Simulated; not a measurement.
# Geometry relaxation of CaC₂

- system: CaC₂ (I4/mmm, 3 atoms in the cell)
- method: DFT PBE, scalar-relativistic, plane waves, PAW, no spin polarisation

The structure derives from a Materials Project entry. It belongs to a series of runs on one base structure; here: structure listed in a database for this formula (I4/mmm, No. 139). Figures and captions count atoms from 1; the log counts them from 0 in places.

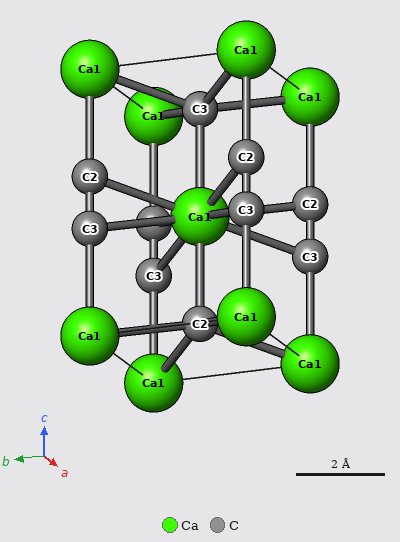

Figure 1. The starting structure (ball-and-stick view of the cell 2 times as large as that of the calculation, set on its symmetry axes, seen at an oblique angle; atoms are numbered from 1 in the order of the input). Near neighbours in the crystal (not all of them lie inside the picture): Ca has 10 C at 2.58 to 2.81 Å; C has 1 C at 1.25 Å and 5 Ca at 2.58 to 2.81 Å.

**Results in brief**

| quantity | value |
| --- | --- |
| outcome | converged |
| space group (tolerance 0.01 Å) | I4/mmm (139) |
| electrons treated | 18 |
| free energy | −2318.7084 eV |
| Fermi energy | 5.498 eV |
| gap on the k-point mesh | 1.37 eV |
| pressure | 0.05 GPa |
| final volume | 48.32 Å³ |
| largest force (length of the vector) at the end | 0.009 eV/Å |
| final cell | a = 4.215 Å, b = 4.215 Å, c = 4.215 Å, α = 125.06°, β = 125.06°, γ = 81.44° |
| hardware | 1 thread of INTEL XEON PLATINUM @ 2.30GHz (Emerald Rapids), 24 GiB of memory available, shared host |
| wall time | 3.2 s |
| peak memory | 0.38 GiB |

**Input**
```yaml
crystal:
  lattice:
    - [-1.9342985994, 1.9342985994, 3.2021112425]
    - [1.9342985994, -1.9342985994, 3.2021112425]
    - [1.9342985994, 1.9342985994, -3.2021112425]
  atoms:
    - { symbol: Ca, position: [0.0, 0.0, 0.0] }
    - { symbol: C, position: [0.59789272, 0.59789272, 0.0] }
    - { symbol: C, position: [0.40210728, 0.40210728, 0.0] }
basis:
  ecutwfc: 420
kpoints:
  mp_grid: { grid: [6, 6, 6] }
hamiltonian:
  xc: pbe
scf:
  occupations: { method: gaussian, width: 0.1 }
  lower_state_search: "off"
output:
  forces: true
  stress: true
  eigenvalues: true
relax:
  adjacent_minimum: "off"
  f_tol: 0.04
  max_steps: 70
  cell: { stress_tol: 0.4 }
```

Command:
```bash
dft run input.yaml --threads 1 --pin off --max-ram 2560MiB --backend cpu --events-out ev --progress --plain --runs-dir out
```

**What the program printed**
```
Engine: dft, x86_64-unknown-linux-gnu
Pseudopotentials: kind: paw
Pseudopotential: Ca, paw, valence charge 10, recommended cutoff 420 eV (normal), Ca.paw
Pseudopotential: C, paw, valence charge 4, recommended cutoff 420 eV (normal), C.paw
Functional definition: PBE
  parameter kappa = 0.804
  parameter beta = 0.06672455060314922
  exchange = pbe_x(kappa = kappa, mu = beta*pi^2/3)
  correlation = pbe_c(beta = beta)
Crystal: 3 atoms, lattice volume = 47.923 Å³
Basis set: ecut = 420 eV, 943 PW (Γ), exchange–correlation on 60×60×60 points (8 copies of the dense FFT grid, shifted against one another)
Bands: 13, of which v1, the nominal top of the filled ones, is band 9 counted from 1 (8 counted from 0)
Symmetry: 16 space group operations
Space group: I4/mmm (ITA 139), of the structure as read, at distance tolerance 3.6e-5 Å
k-points: 30 of 216
Non-local potential: Ca, projectors of the file, l = 0: 3, l = 1: 2, l = 2: 2
Non-local potential: C, projectors of the file, l = 0: 2, l = 1: 2, l = 2: 1
PAW form: soft (Blöchl's): semilocal exchange-correlation on the pseudo side does not see the compensation charge
PAW one-centre angular grid: Ca, 110 points (default); XC on 64 Gauss nodes
PAW one-centre angular grid: C, 110 points (default); XC on 64 Gauss nodes
Initial density: superposition of atomic densities (neutral atoms: chi_scale 0, normalization atom), corrected by the library's trained network
Initial wavefunctions: pseudopotential atomic-orbital guess
Functional: x = pbe(κ = 0.804, μ = 0.2195149727645171), c = pbe(β = 0.06672455060314922)
SCF iter   1: F=—  HF=-2318.702756 eV  |F-HF|=—  |Δ(HF+E_count)|=         —  Δρ=1.51e-3  dr2=5.88e-4  ethr=1.77e-3  ⟨swp⟩=5.9  Hψ=2434  notcnv=0
preconditioner: auto → none  [insulator: Δε(μ)=1.343 eV  Ē_g=15.495 eV  σ=0.100 eV  W_gap=1.00  n_scr=14 (ndim 8)  ℏωp=21.5 eV  f_vac=0.000  D(μ)=0.00/eV (n_scr^D=0)  ε∞_Penn≈2.9]
SCF iter   2: F=—  HF=-2318.704749 eV  |F-HF|=—  |Δ(HF+E_count)|=   1.99e-3  Δρ=9.45e-4  dr2=2.78e-4  ethr=3.26e-6  ⟨swp⟩=3.0  Hψ=968  notcnv=0
SCF iter   3: F=—  HF=-2318.705409 eV  |F-HF|=—  |Δ(HF+E_count)|=   6.60e-4  Δρ=3.99e-4  dr2=2.62e-5  ethr=1.55e-6  ⟨swp⟩=2.0  Hψ=510  notcnv=0
SCF iter   4: F=—  HF=-2318.705618 eV  |F-HF|=—  |Δ(HF+E_count)|=   2.09e-4  Δρ=9.58e-5  dr2=6.77e-6  ethr=1.46e-7  ⟨swp⟩=2.0  Hψ=511  notcnv=0
SCF iter   5: F=—  HF=-2318.705616 eV  |F-HF|=—  |Δ(HF+E_count)|=   2.26e-6  Δρ=1.89e-5  dr2=2.22e-7  ethr=3.76e-8  ⟨swp⟩=2.0  Hψ=510  notcnv=0
SCF iter   6: F=-2318.705616 eV  HF=-2318.705616 eV  |F-HF|=2.18e-11  |Δ(HF+E_count)|=   6.08e-8  Δρ=1.23e-6  dr2=5.23e-10  ethr=5.56e-10  ⟨swp⟩=6.0  Hψ=1890  notcnv=0
SCF 1 converged in 6 iterations: F = -2318.705616 eV  dr2 = 5.23e-10
  greatest PAW one-centre occupation: 0.995 electrons in one spin orbital (limit 2), on the Ca atom at site 0 (counted from 0), in its partial waves of l = 0
relax step   1: F+E_penalty+E_count = -2318.70561557 eV  Δ(F+E_penalty+E_count) = +0.000e0 eV  max|allowed force component| = 5.055e-1 eV/Å  Δτ_max = 0.0000 Å  P = +0.974 GPa  Ω = 47.923 Å³  (6 SCF iters, dr2 threshold 1.00e-7 eV, accepted)
Crystal: 3 atoms, lattice volume = 48.506 Å³
Basis set: ecut = 420 eV, 951 PW (Γ), exchange–correlation on 60×60×60 points (8 copies of the dense FFT grid, shifted against one another)
Initial density: handed on by an earlier stage of this run
Initial wavefunctions: those handed on with the density
iter 1 solved again at ethr=1.73e-5 eV; its pass at ethr=3.10e-3 eV (dr2=3.11e-3 eV) is discarded
SCF iter   1: F=—  HF=-2318.708407 eV  |F-HF|=—  |Δ(HF+E_count)|=         —  Δρ=2.25e-3  dr2=3.01e-3  ethr=1.73e-5  ⟨swp⟩=1.5  Hψ=2869  notcnv=0
preconditioner: auto → none  [insulator: Δε(μ)=1.370 eV  Ē_g=15.444 eV  σ=0.100 eV  W_gap=1.00  n_scr=14 (ndim 8)  ℏωp=21.3 eV  f_vac=0.000  D(μ)=0.00/eV (n_scr^D=0)  ε∞_Penn≈2.9]
SCF iter   2: F=—  HF=-2318.707424 eV  |F-HF|=—  |Δ(HF+E_count)|=   9.83e-4  Δρ=4.84e-4  dr2=6.27e-5  ethr=1.67e-5  ⟨swp⟩=2.0  Hψ=531  notcnv=0
SCF iter   3: F=—  HF=-2318.707417 eV  |F-HF|=—  |Δ(HF+E_count)|=   7.38e-6  Δρ=2.16e-4  dr2=8.70e-6  ethr=3.48e-7  ⟨swp⟩=2.9  Hψ=665  notcnv=0
SCF iter   4: F=—  HF=-2318.707420 eV  |F-HF|=—  |Δ(HF+E_count)|=   3.75e-6  Δρ=5.28e-5  dr2=4.46e-7  ethr=4.83e-8  ⟨swp⟩=2.1  Hψ=520  notcnv=0
iter 5 did not close the SCF: its close was put off for the readings that it lacked (scf_convergence_deferred on its scf_iter line)
SCF iter   5: F=-2318.707421 eV  HF=-2318.707421 eV  |F-HF|=2.40e-9  |Δ(HF+E_count)|=   4.85e-7  Δρ=4.26e-6  dr2=6.64e-9  ethr=2.48e-9  ⟨swp⟩=2.1  Hψ=532  notcnv=0
SCF iter   6: F=-2318.707421 eV  HF=-2318.707421 eV  |F-HF|=2.18e-10  |Δ(HF+E_count)|=   4.33e-9  Δρ=8.04e-7  dr2=3.16e-10  ethr=3.69e-11  ⟨swp⟩=1.7  Hψ=1291  notcnv=0
SCF 2 converged in 6 iterations: F = -2318.707421 eV  dr2 = 3.16e-10
relax step   2: F+E_penalty+E_count = -2318.70742079 eV  Δ(F+E_penalty+E_count) = -1.805e-3 eV  max|allowed force component| = 9.542e-2 eV/Å  Δτ_max = 0.0042 Å  P = -0.023 GPa  Ω = 48.506 Å³  energy of the carried Pulay correction = -7.653e-4 eV  (6 SCF iters, dr2 threshold 3.00e-7 eV, accepted)
Crystal: 3 atoms, lattice volume = 48.321 Å³
iter 1 solved again at ethr=1.03e-7 eV; its pass at ethr=3.10e-3 eV (dr2=1.86e-5 eV) is discarded
SCF iter   1: F=—  HF=-2318.707844 eV  |F-HF|=—  |Δ(HF+E_count)|=         —  Δρ=2.32e-4  dr2=1.65e-5  ethr=1.03e-7  ⟨swp⟩=2.9  Hψ=2942  notcnv=0
preconditioner: auto → none  [insulator: Δε(μ)=1.370 eV  Ē_g=15.460 eV  σ=0.100 eV  W_gap=1.00  n_scr=14 (ndim 8)  ℏωp=21.4 eV  f_vac=0.000  D(μ)=0.00/eV (n_scr^D=0)  ε∞_Penn≈2.9]
SCF iter   2: F=—  HF=-2318.707840 eV  |F-HF|=—  |Δ(HF+E_count)|=   3.78e-6  Δρ=1.17e-4  dr2=3.26e-6  ethr=9.15e-8  ⟨swp⟩=2.6  Hψ=658  notcnv=0
iter 3 did not close the SCF: its close was put off for the readings that it lacked (scf_convergence_deferred on its scf_iter line)
SCF iter   3: F=-2318.707841 eV  HF=-2318.707841 eV  |F-HF|=4.76e-8  |Δ(HF+E_count)|=   8.13e-7  Δρ=1.90e-5  dr2=1.39e-7  ethr=1.81e-8  ⟨swp⟩=2.0  Hψ=508  notcnv=0
iter 4 did not close the SCF: its close was put off for the readings that it lacked (scf_convergence_deferred on its scf_iter line)
SCF iter   4: F=-2318.707841 eV  HF=-2318.707841 eV  |F-HF|=2.33e-9  |Δ(HF+E_count)|=   9.44e-9  Δρ=4.09e-6  dr2=5.99e-9  ethr=7.70e-10  ⟨swp⟩=2.1  Hψ=620  notcnv=0
iter 5 did not close the SCF: its close was put off for the readings that it lacked (scf_convergence_deferred on its scf_iter line)
SCF iter   5: F=-2318.707841 eV  HF=-2318.707841 eV  |F-HF|=4.16e-10  |Δ(HF+E_count)|=   3.80e-9  Δρ=1.12e-6  dr2=2.88e-10  ethr=3.33e-11  ⟨swp⟩=2.0  Hψ=518  notcnv=0
SCF iter   6: F=-2318.707841 eV  HF=-2318.707841 eV  |F-HF|=2.27e-12  |Δ(HF+E_count)|=  4.74e-10  Δρ=8.18e-8  dr2=3.69e-12  ethr=1.60e-12  ⟨swp⟩=1.0  Hψ=1125  notcnv=0
SCF 3 converged in 6 iterations: F = -2318.707841 eV  dr2 = 3.69e-12
relax step   3: F+E_penalty+E_count = -2318.70784084 eV  Δ(F+E_penalty+E_count) = -4.200e-4 eV  max|allowed force component| = 9.321e-3 eV/Å  Δτ_max = 0.0006 Å  P = +0.031 GPa  Ω = 48.321 Å³  energy of the carried Pulay correction = -5.240e-4 eV  (6 SCF iters, dr2 threshold 3.00e-7 eV, accepted)
Initial wavefunctions: pseudopotential atomic-orbital guess (no wavefunctions were taken with the density)
iter 1 solved again at ethr=8.43e-7 eV; its pass at ethr=3.10e-3 eV (dr2=1.52e-4 eV) is discarded
SCF iter   1: F=—  HF=-2318.708371 eV  |F-HF|=—  |Δ(HF+E_count)|=         —  Δρ=3.46e-5  dr2=9.61e-8  ethr=8.43e-7  ⟨swp⟩=3.1  Hψ=3420  notcnv=0
eigensolver tolerance schedule: the retry pair's looser diagonalisation over-reported the residual by 1579.12 of it (diagonalisation noise at 0.75 of the residual, at the tolerance the schedule requests for it); recorded, not acted on — ethr = c·dr2/N_el stays at c = 1.0e-1
preconditioner: auto → none  [insulator: Δε(μ)=1.371 eV  Ē_g=15.460 eV  σ=0.100 eV  W_gap=1.00  n_scr=14 (ndim 8)  ℏωp=21.4 eV  f_vac=0.000  D(μ)=0.00/eV (n_scr^D=0)  ε∞_Penn≈2.9]
SCF iter   2: F=—  HF=-2318.708370 eV  |F-HF|=—  |Δ(HF+E_count)|=   1.75e-6  Δρ=1.69e-5  dr2=1.88e-8  ethr=5.34e-10  ⟨swp⟩=3.1  Hψ=735  notcnv=0
SCF iter   3: F=—  HF=-2318.708370 eV  |F-HF|=—  |Δ(HF+E_count)|=   1.37e-7  Δρ=5.97e-6  dr2=2.13e-9  ethr=1.04e-10  ⟨swp⟩=2.0  Hψ=540  notcnv=0
iter 4 did not close the SCF: its close was put off for the readings that it lacked (scf_convergence_deferred on its scf_iter line)
SCF iter   4: F=-2318.708370 eV  HF=-2318.708370 eV  |F-HF|=3.27e-11  |Δ(HF+E_count)|=   2.00e-8  Δρ=3.79e-7  dr2=2.85e-11  ethr=1.18e-11  ⟨swp⟩=2.0  Hψ=540  notcnv=0
iter 5 did not close the SCF: its close was put off for the readings that it lacked (scf_convergence_deferred on its scf_iter line)
SCF iter   5: F=-2318.708370 eV  HF=-2318.708370 eV  |F-HF|=4.09e-12  |Δ(HF+E_count)|=  3.41e-11  Δρ=9.70e-8  dr2=1.74e-12  ethr=1.00e-12  ⟨swp⟩=1.3  Hψ=400  notcnv=0
iter 6 did not close the SCF: its close was put off for the readings that it lacked (scf_convergence_deferred on its scf_iter line)
SCF iter   6: F=-2318.708370 eV  HF=-2318.708370 eV  |F-HF|=4.55e-13  |Δ(HF+E_count)|=  3.18e-12  Δρ=1.34e-8  dr2=5.36e-14  ethr=1.00e-12  ⟨swp⟩=1.0  Hψ=390  notcnv=0
iter 7 did not close the SCF: its close was put off for the readings that it lacked (scf_convergence_deferred on its scf_iter line)
SCF iter   7: F=-2318.708370 eV  HF=-2318.708370 eV  |F-HF|=0.00e0  |Δ(HF+E_count)|=    0.00e0  Δρ=5.96e-9  dr2=1.18e-14  ethr=1.00e-12  ⟨swp⟩=1.0  Hψ=390  notcnv=0
SCF iter   8: F=-2318.708370 eV  HF=-2318.708370 eV  |F-HF|=0.00e0  |Δ(HF+E_count)|=  4.55e-13  Δρ=1.18e-9  dr2=6.13e-16  ethr=1.00e-12  ⟨swp⟩=1.9  Hψ=948  notcnv=0
SCF 4 converged in 8 iterations: F = -2318.708370 eV  dr2 = 6.13e-16
relax step   4: F+E_penalty+E_count = -2318.70836980 eV  Δ(F+E_penalty+E_count) = -5.290e-4 eV  max|allowed force component| = 9.395e-3 eV/Å  Δτ_max = 0.0000 Å  P = +0.045 GPa  Ω = 48.321 Å³  stress off target by 4.80e-2 GPa  SCF on the basis re-selected at this cell (its energy is not comparable with the rows above)  (8 SCF iters)
```

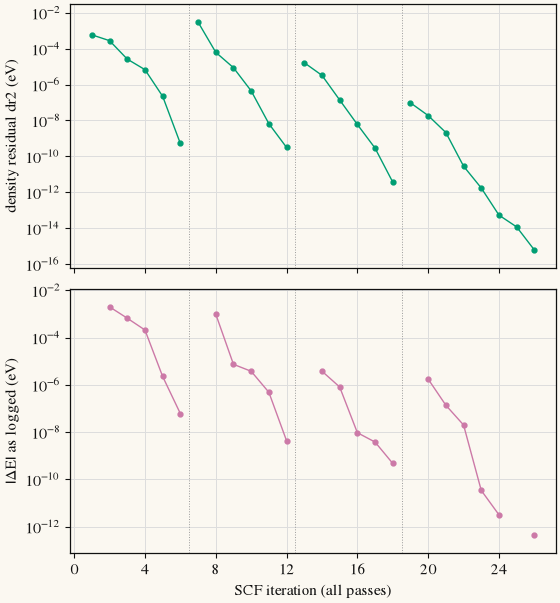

Figure 2. Convergence of the self-consistent field: density residual dr2 and size of the energy change against the SCF iteration. The dotted lines part the SCF passes of the relaxation: geometry steps, rejected trials and re-solves on a re-selected basis. The passes take 6, 6, 6 and 8 iterations.

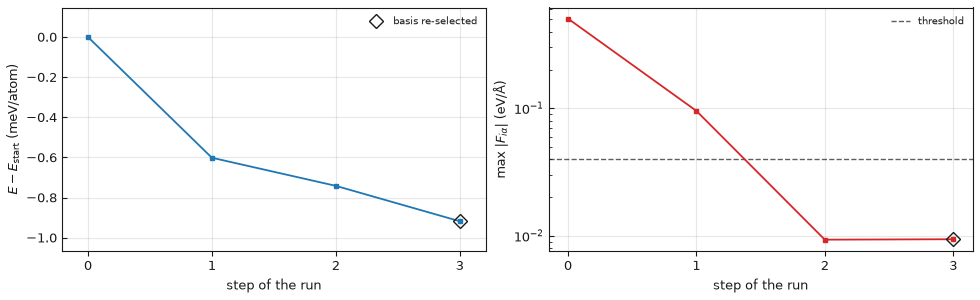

Figure 3. Progress of the relaxation, step by step (the first geometry is step 0 here and step 1 in the log).

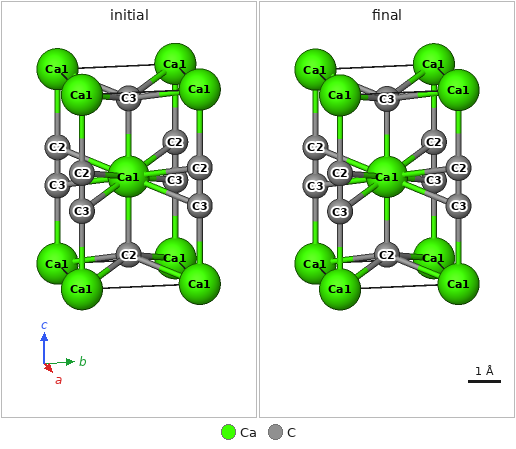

Figure 4. Before (left) and after (right) the relaxation, at one scale (ball-and-stick view of the cell 2 times as large as that of the calculation, set on its symmetry axes, seen slightly off an axis). The largest moves relative to the cell, 0.005 Å, are those of C2 and C3. Ca stays in place. The drawn cell changes as follows: a = b 3.869 → 3.889 Å (+0.5 %), c 6.404 → 6.389 Å (−0.2 %); the volume changes by +0.8 %. Distances before and after: Ca1–C2 2.806 → 2.821 Å, C2–C3 1.254 → 1.260 Å. The space group stays I4/mmm (No. 139). The energy falls by 0.7 meV per atom in 2 geometry steps. The largest force component goes from 0.51 to 0.0094 eV/Å. Pressure: 0.97 GPa at the start and 0.05 GPa at the end. A last SCF at the same geometry on a re-selected plane-wave basis shifts the energy by −0.2 meV per atom. (Atoms are counted from 1 in the order of the input.)

```
basis re-selected at this cell: Δ(F+E_penalty+E_count) = -5.290e-4 eV, ΔP = +0.015 GPa vs the last step (what re-selecting the basis moved, of the pressure what is left beyond the Pulay correction that the steps carried, after the strain that the cell walked since its last selection, with what the two solves' SCF thresholds leave and, on support functions, any second-order correction that the steps lacked; it is no measure of the basis error at this ecutwfc). This SCF's stress stands 4.80e-2 GPa from its target on what of the cell is left free (relax.cell.stress_tol is 4.00e-1 GPa) and its largest allowed force component is 9.40e-3 eV/Å (relax.f_tol is 4.00e-2 eV/Å): within both
SCF converged after 8 iterations
Free energy (F): -2318.708370 eV
Harris-Foulkes:  -2318.708370 eV  (|F-HF|=0.00e0)
Internal energy: -2318.708370 eV  (E = F + TS)
E sigma→0 (E₀):  -2318.708370 eV
Fermi energy:    5.497623 eV
--- Per-component energies (eV) ---
  E_band       = -152.769859
  E_kinetic    = 450.727082
  E_local      = -961.893024  (includes V_loc(G=0)·N_el)
  E_nonlocal   = 119.611279
  E_hartree    = 301.968471
  E_xc         = -232.153129
  E_vxc        = -288.393887  (∫ρ·V_xc dr)
  E_paw        = -1055.971658  (= ΣΔE_a)
  E_vpaw       = -76.758256  (= ΣTr[D̂ρ^β])
  E_aug_tail   = 0.000006  (compensation charges beyond the density's cutoff)
  E_ewald      = -940.997397
  E_smearing   = -0.000000  (= −TS)
  E_closure    = 0.000000  (closes the sum)
  Σ components = -2318.708370   (vs F -2318.708370, Δ=0.00e0)
--- Forces (eV/Å), atoms counted from 1 ---
  atom   1  Ca     0.00000000     0.00000000     0.00000000
  atom   2  C     -0.00000000    -0.00000000    -0.00939544
  atom   3  C      0.00000000     0.00000000     0.00939544
  max |Σ_I F_I| component: 8.33e-17 eV/Å
--- Stress (GPa, compression-positive) ---
        0.044162       0.000000       0.000000
        0.000000       0.044162       0.000000
        0.000000      -0.000000       0.047963
  P = ⅓ Tr σ = 0.0454 GPa (0.454 kbar)
--- Band table (eV; the first three rows and the last of 30) ---
  k-point 0: bands = ["-34.1622", "-15.1745", "-15.1745", "-15.0482", "-7.9387", "2.2269", "2.5510", "3.9449", "3.9449", "8.0673", "8.0673", "9.2855", "10.0278"]
  k-point 1: bands = ["-34.1584", "-15.2141", "-15.1925", "-15.0562", "-7.7910", "2.0798", "2.2678", "3.6312", "3.7296", "7.4606", "9.0988", "10.0835", "10.5429"]
  k-point 2: bands = ["-34.1508", "-15.2698", "-15.2287", "-15.0724", "-7.6267", "1.8879", "1.9730", "3.4491", "3.7111", "6.5520", "11.0901", "11.2322", "11.5005"]
  k-point 29: bands = ["-34.1543", "-15.1994", "-15.1994", "-15.1522", "-7.6634", "0.3365", "3.3092", "3.3092", "4.8149", "8.1714", "10.7923", "11.1574", "11.5900"]
--- Relaxed structure (3 steps of the walk, 3 accepted, 1 SCFs on fresh bases) ---
  F+E_penalty+E_count = -2318.70836980 eV   max|allowed force component| = 9.395e-3 eV/Å   (the final SCF, on the basis selected at the relaxed cell)
  cell:  # Å, volume = 48.3215 Å³
    - [-1.9445698087894268, 1.9445698087894268, 3.194722372964855]
    - [1.9445698087894268, -1.9445698087894268, 3.194722372964855]
    - [1.9445698087894268, 1.9445698087894268, -3.194722372964855]
  atoms:
    - { symbol: Ca, position: [9.029061061093605e-20, 9.029061061093612e-20, 2.6966158522095467e-34] }
    - { symbol: C, position: [0.5986331511969873, 0.5986331511969873, -1.908374295409833e-34] }
    - { symbol: C, position: [0.40136684880301265, 0.40136684880301265, -7.882415567997135e-35] }
```

**Trajectory as extended XYZ (Å, eV, eV/Å), 4 frames, from step=1 to step=4**
```
3
Lattice="-1.9343 1.9343 3.2021 1.9343 -1.9343 3.2021 1.9343 1.9343 -3.2021" Properties=species:S:1:pos:R:3:forces:R:3 step=1 energy=-2318.70562 pressure_GPa=0.97
Ca    0.0000    0.0000    0.0000    0.0000   0.0000   0.0000
C     0.0000    0.0000    3.8290    0.0000   0.0000   0.5055
C     0.0000    0.0000    2.5752    0.0000   0.0000  -0.5055
3
Lattice="-1.9484 1.9484 3.1944 1.9484 -1.9484 3.1944 1.9484 1.9484 -3.1944" Properties=species:S:1:pos:R:3:forces:R:3 step=2 energy=-2318.70742 pressure_GPa=-0.02
Ca    0.0000    0.0000    0.0000    0.0000   0.0000   0.0000
C     0.0000    0.0000    3.8239    0.0000   0.0000   0.0954
C     0.0000    0.0000    2.5648    0.0000   0.0000  -0.0954
3
Lattice="-1.9446 1.9446 3.1947 1.9446 -1.9446 3.1947 1.9446 1.9446 -3.1947" Properties=species:S:1:pos:R:3:forces:R:3 step=3 energy=-2318.70784 pressure_GPa=0.03
Ca    0.0000    0.0000    0.0000    0.0000   0.0000   0.0000
C     0.0000    0.0000    3.8249    0.0000   0.0000  -0.0093
C     0.0000    0.0000    2.5645    0.0000   0.0000   0.0093
3
Lattice="-1.9446 1.9446 3.1947 1.9446 -1.9446 3.1947 1.9446 1.9446 -3.1947" Properties=species:S:1:pos:R:3:forces:R:3 step=4 energy=-2318.70837 pressure_GPa=0.05
Ca    0.0000    0.0000    0.0000    0.0000   0.0000   0.0000
C     0.0000    0.0000    3.8249    0.0000   0.0000  -0.0094
C     0.0000    0.0000    2.5645    0.0000   0.0000   0.0094
```
